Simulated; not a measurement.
# Magnetic state of CrGe from several starts, part 2 of 2

A self-consistent run ends on one state, which hangs on the start. Several orders of CrGe are therefore started and their energies compared.

Plane-wave spin-polarised DFT; first run at PBEsol; each input names its own settings.

So far, largest site moment (μB): step 2 (run 1 (ferro ++++)) 0.786; step 3 (order 2, typed as antiferro ++−−) 0.720.

### 4. Run 3 (antiferro q=(0,0,1/2) +−+−−++−) (continued)

Level of this step: PBEsol; plane-wave spin-polarised DFT, collinear, default PAW files, self-consistent single point.

Site moment by atom:

| atom | site moment (μB) |
| --- | --- |
| Cr1 | 0.61 |
| Cr2 | -0.61 |
| Cr3 | 1.08 |
| Cr4 | -1.08 |
| Cr5 | -1.08 |
| Cr6 | 1.08 |
| Cr7 | 0.61 |
| Cr8 | -0.61 |
| Ge9 | 0.01 |
| Ge10 | -0.01 |
| Ge11 | -0.02 |
| Ge12 | 0.02 |
| Ge13 | -0.02 |
| Ge14 | 0.02 |
| Ge15 | -0.01 |
| Ge16 | 0.01 |

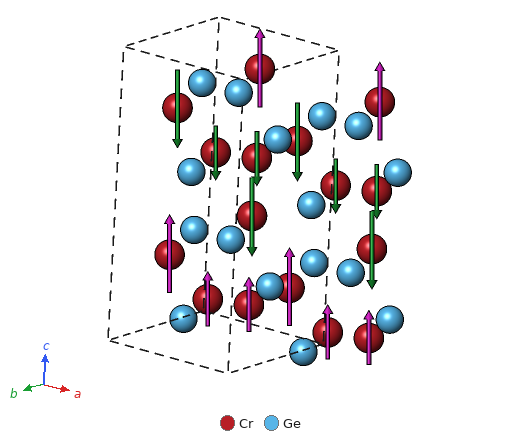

Site moment as arrows, the longest 1.08 μB. Up and down stand for the sign. Arrows give size and sign along the axis of quantisation, drawn up and down the page. The two directions have two colours. 2×1×1 cells are drawn.

The run ends antiferromagnetic, with moments up to 1.08 μB, 0.842 meV an atom above the first run in free energy.

### 5. Order 4, typed as antiferro q=(0,1/2,1/2) +−+−+−+−

This order needs a doubled cell of 16 atoms.

This run holds the same structure in another cell (b 4.768 → 9.535 Å, c 9.535 → 6.742 Å, α 90.0 → 45.0°).

The input, input.yaml:

```yaml
crystal:
  lattice:
    - [4.767543, 0.0, 0.0]
    - [0.0, 9.535086, 0.0]
    - [0.0, 4.767543, 4.767543]
  atoms:
    - { symbol: Cr, position: [0.13713, 0.0, 0.13713], spin: 2.5 }
    - { symbol: Cr, position: [0.13713, 0.5, 0.13713], spin: -2.5 }
    - { symbol: Cr, position: [0.36287, 0.11287, 0.63713], spin: 2.5 }
    - { symbol: Cr, position: [0.36287, 0.61287, 0.63713], spin: -2.5 }
    - { symbol: Cr, position: [0.63713, 0.75, 0.86287], spin: 2.5 }
    - { symbol: Cr, position: [0.63713, 0.25, 0.86287], spin: -2.5 }
    - { symbol: Cr, position: [0.86287, 0.13713, 0.36287], spin: 2.5 }
    - { symbol: Cr, position: [0.86287, 0.63713, 0.36287], spin: -2.5 }
    - { symbol: Ge, position: [0.844875, 0.0, 0.844875] }
    - { symbol: Ge, position: [0.844875, 0.5, 0.844875] }
    - { symbol: Ge, position: [0.655125, 0.905125, 0.344875] }
    - { symbol: Ge, position: [0.655125, 0.405125, 0.344875] }
    - { symbol: Ge, position: [0.344875, 0.25, 0.155125] }
    - { symbol: Ge, position: [0.344875, 0.75, 0.155125] }
    - { symbol: Ge, position: [0.155125, 0.844875, 0.655125] }
    - { symbol: Ge, position: [0.155125, 0.344875, 0.655125] }
magnetization:
  spin_polarized: true
kpoints:
  mp_grid: { grid: [8, 4, 8] }
hamiltonian:
  xc: pbesol
scf:
  occupations: { method: fermi_dirac, width: 0.1 }
  lower_state_search: "off"
checkpoint:
  write: ground.run
  compress: false
  write_wavefunctions: false
  write_every: 100000
```

Started as:

```sh
> dft run input.yaml --threads 4 --pin off --max-ram 8192MiB --backend cpu --events-out ev --progress --plain --runs-dir out
```

Numbers of over 12 decimals in the logs are rounded to 6 here.

The log of the run:

```text
Engine: dft, aarch64-unknown-linux-gnu
Pseudopotentials: kind: paw
Pseudopotential: Cr, paw, valence charge 14, recommended cutoff 420 eV (normal), Cr.paw
Pseudopotential: Ge, paw, valence charge 14, recommended cutoff 420 eV (normal), Ge.paw
Functional definition: PBEsol
  exchange = pbesol_x
  correlation = pbesol_c
Crystal: 16 atoms, lattice volume = 216.727 Å³
Basis set: ecut = 420 eV, 4199 PW (Γ)
Bands: 147, of which v1, the nominal top of the filled ones, is band 112 counted from 1 (111 counted from 0)
Symmetry: 1 space group operations
[...]
SCF iter  27: F=—  HF=-60822.341931 eV  |F-HF|=—  |Δ(HF+E_count)|=   6.54e-6  Δρ=5.73e-5 (↑5.73e-5 ↓5.73e-5)  dr2=9.08e-6  dr2_m=4.37e-6  M=0.000 μB ∫|m|=7.691 μB  β_m=0.93  ethr=3.53e-9  ⟨swp⟩=2.1  Hψ=33609  notcnv=0  defer=1437
SCF iter  28: F=—  HF=-60822.341941 eV  |F-HF|=—  |Δ(HF+E_count)|=   9.30e-6  Δρ=1.22e-4 (↑1.22e-4 ↓1.22e-4)  dr2=1.64e-4  dr2_m=4.62e-6  M=0.000 μB ∫|m|=7.693 μB  β_m=0.77  ethr=3.53e-9  ⟨swp⟩=2.0  Hψ=33817  notcnv=0  defer=1437  recentre
Error: SIGTERM received: cancelled by the caller after 28 completed SCF iterations
```

Elapsed: 4.9 min, on 4 threads of Arm Neoverse V2, shared host; peak memory 4.3 GiB.

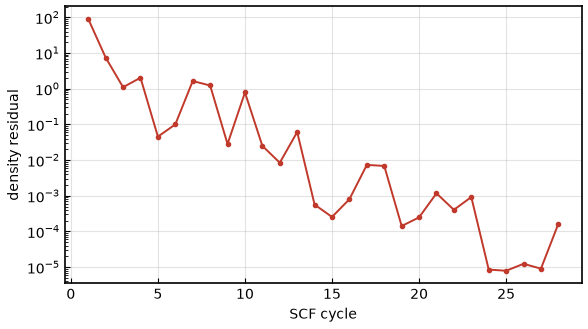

Residual by cycle in this run.

The run was cut off at its time limit.

After 28 cycles the residual stands at 1.6e-4.

The program's message: “Error: SIGTERM received: cancelled by the caller after 28 completed SCF iterations”

### 6. The states side by side

Lowest of the starts tried; no proof of the ground state. Ranking, by row:

| typed order | final state | order kept | energy over the lowest (meV an atom) | energy (meV a magnetic atom) | largest moment (μB) | net moment (μB a cell) | atoms |
| --- | --- | --- | --- | --- | --- | --- | --- |
| ferro ++++ | ferromagnetic | yes | 0 | 0 | 0.786 | 3.212 | 8 |
| antiferro q=(0,0,1/2) +-+--++- | antiferromagnetic | yes | 0.842 | 1.684 | 1.082 | 0 | 16 |
| antiferro ++-- | antiferromagnetic | yes | 4.412 | 8.824 | 0.72 | -0.002 | 8 |

### 7. Check by the couplings

Couplings from a run on the lowest state (constrained moments), the nearest shells, then any above a tenth of the largest J:

| pair | distance (Å) | mean J (meV) | range within the shell (meV) |
| --- | --- | --- | --- |
| Cr–Cr | 2.92 | -0.626 | 0 |
| Cr–Cr | 4.34 | 0.156 | 0 |
| Cr–Cr | 4.58 | 0.782 | 0 |
| Cr–Cr | 4.77 | -0.141 | 0 |
| Cr–Cr | 5.59 | 0.133 | 0 |
| Cr–Cr | 6.45 | 0.108 | 0 |
| Cr–Cr | 6.61 | 0.0613 | 0 |
| Cr–Cr | 6.74 | -0.0426 | 0.28 |
| Cr–Cr | 7.20 | -0.169 | 0 |
| Cr–Cr | 7.50 | 0.0903 | 0 |

With E = −Σ J e·e over ordered pairs, summed pair by pair out to 8.63 Å, the orders cost (meV a magnetic atom):

| typed order | self-consistent | from the couplings |
| --- | --- | --- |
| ferro ++++ | 0.0 | 0.0 |
| antiferro q=(0,0,1/2) +-+--++- | 1.7 | 1.6 |
| antiferro ++-- | 8.8 | 4.9 |

### 8. Results

```json
{
 "lowest state found": "ferromagnetic (typed ferro ++++)",
 "largest site moment in that state": "0.786 μB",
 "net moment a cell in that state": "3.21 μB",
 "next state": "antiferromagnetic, 1.68 meV a magnetic atom higher"
}
```

**Reading.** Of the runs that finished, the ferromagnetic state from the start «ferro ++++» lies lowest, with moments up to 0.786 μB, 1.7 meV a magnetic atom below the next, an antiferromagnetic state. The two lowest states lie so close that the mesh, the functional or spin–orbit coupling could swap them. A coupling run on the lowest state with moments reads a negative rotation (-3.6 meV a cell at q = (0.00, 0.38, 0.25) of its cell, a point of a coarse mesh), so another order, collinear or not, may lie lower; for orders in the ranking the self-consistent energies outweigh this reading. The couplings rank the orders as the self-consistent runs do; the largest miss is 3.90 meV, on an order at 8.82 meV. Not in the ranking, since the run did not finish: «antiferro q=(0,1/2,1/2) +−+−+−+−». These are free energies at a smearing of 0.1 eV; extrapolated to zero width the step to the next state is 2.71 meV a magnetic atom.

Caveats: Only free energies at a smearing of 0.1 eV are compared; with states at the Fermi level the differences shift at zero width. Only 3 distinct end states were reached, which is no proof of the ground state: further patterns and wavevectors are not in the ranking. The cell is a computed entry of a database, at its computed volume; whether it is the phase that this substance takes at low temperature was not checked, so the results belong to this structure alone. The program's own search for lower states was off in the run that this rests on.

[Logs and program files are shortened in this print: banners, set-up blocks, solver, clock and traceback lines can be left out without a mark of their own.]

[Logs are printed without paths, hosts, clocks, repeated set-up lines and the standing remarks that a program may print on its own settings, such as how far it seeks lower states.]

[Hosts, paths, dates, database ids (printed as entryN), source tags and the programs' standing remarks are cut or masked in the printed files.]

[Where a cell is said to come from a database of computed structures, the database is the Materials Project.]
